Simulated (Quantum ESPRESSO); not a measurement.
# Infrared and Raman spectrum of K₂Se from first principles

K₂Se, cubic, space group Fm3̄m (No. 225); a = 7.451 Å. Zone-centre modes computed with LDA in Quantum ESPRESSO (a plane-wave cutoff of 1061 eV and 6 × 6 × 6 k-points), at the computed lattice constants. Each line is drawn with a width of 4 cm⁻¹, chosen for the plot; the lines are those of transverse modes, and the longitudinal ones of polar modes lie higher.

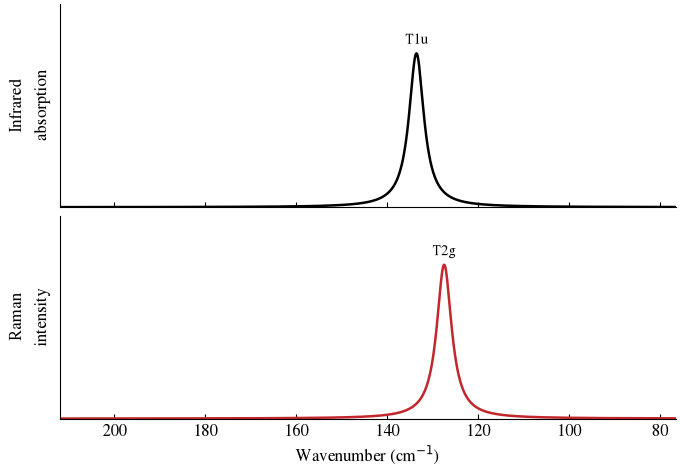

Of the 9 modes at the zone centre three are acoustic. The other 6 lie at two frequencies. Only the T1u mode at 133.5 cm⁻¹ shows in the infrared spectrum. Only the T2g mode at 127.4 cm⁻¹ shows in the Raman spectrum. No mode appears in both spectra, as must be in a crystal with inversion symmetry.

```
frequency (cm⁻¹)  modes  symmetry  infrared (strongest = 100)  Raman (strongest = 100)
           127.4      3       T2g                           0                      100
           133.5      3       T1u                         100                        0
```

Measured cost of this study's runs, whether or not they are used above (LDA, K2Se, 3 atoms, k-mesh 6×6×6, cutoff 78 Ry), on shared hosts:

| program | run | hardware | wall time |
| --- | --- | --- | --- |
| Quantum ESPRESSO's pw.x | SCF | 8 MPI ranks of Arm Neoverse V1 | 11 s |
| Quantum ESPRESSO's ph.x | phonons by linear response | 8 MPI ranks of Arm Neoverse V1 | 14 min |
| Quantum ESPRESSO's dynmat.x | zone-centre modes, IR and Raman | 1 thread of Arm Neoverse V1 | 0.46 s |

Each time is that of one step. Some steps read the files of earlier runs, which need not all be listed here.

[This study's Quantum ESPRESSO runs used a patched development version (8.0dev).]
